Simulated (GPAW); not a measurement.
C vacancy in HfC has these C sites:
A. atom 10: 6 Hf at 2.32 Å (octahedral), then 10 C at 3.29 Å and 4 Hf at 4.00 Å
B. atom 15: 6 Hf at 2.28 Å (octahedral), then 12 C at 3.29 Å and 8 Hf at 4.03 Å

Their C K edges were computed (GPAW, PBE, excited-electron core hole (neutral cell), 15-atom cell with 6.6 Å between holes, 4×4×4 k points, dipole transitions, Gaussian full width 0.9 eV up to 4 eV, rising linearly to 3.5 eV at 25 eV, without spin-orbit coupling) and are given in random order.

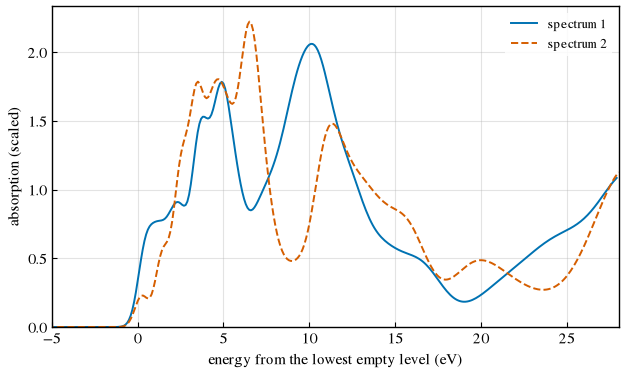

On one photon-energy scale, from the lowest onset; each scaled to a mean of 1 over its first 20 eV.

The database entry behind the starting cell differs from later determinations by our own check (about 0.2 % long), so it need not match the best structure at ambient conditions.

**Question.** Which spectrum belongs to which site?

Spectrum 1 is A (onset at +0.00 eV, maxima 4.9 eV (1.78) and 10.1 eV (2.06) above its own zero). Spectrum 2 is B (onset at +0.12 eV, maxima 3.4 eV (1.79), 4.6 eV (1.80) and 6.4 eV (2.22) above its own zero).

Wall times of the underlying runs (GPAW, PBE, spin-polarised, Hf8C7, 15 atoms, k-mesh 3×3×3, cutoff 400 eV), all on 4 MPI ranks of Arm Neoverse V1, shared host:

| run | spectrum's k-mesh | empty bands | core hole | runs | wall time |
| --- | --- | --- | --- | --- | --- |
| SCF | – | – | – | 1 | 85 s |
| core-level spectrum | 4×4×4 | 136 | XCH | 2 | 3.1 to 4.7 min each |

[Hosts, paths, dates, database ids (printed as entryN), source tags and the programs' standing remarks are cut or masked in the printed files.]

[Lists of maxima count a maximum above −3 eV only where it reaches 4 % of the highest in the window and stands out from its surroundings by 2 % of it (1.5 % where it reaches 55 %); shoulders and weaker maxima are passed over, and of the rest the first, up to two pre-edge ones and the few strongest are named.]
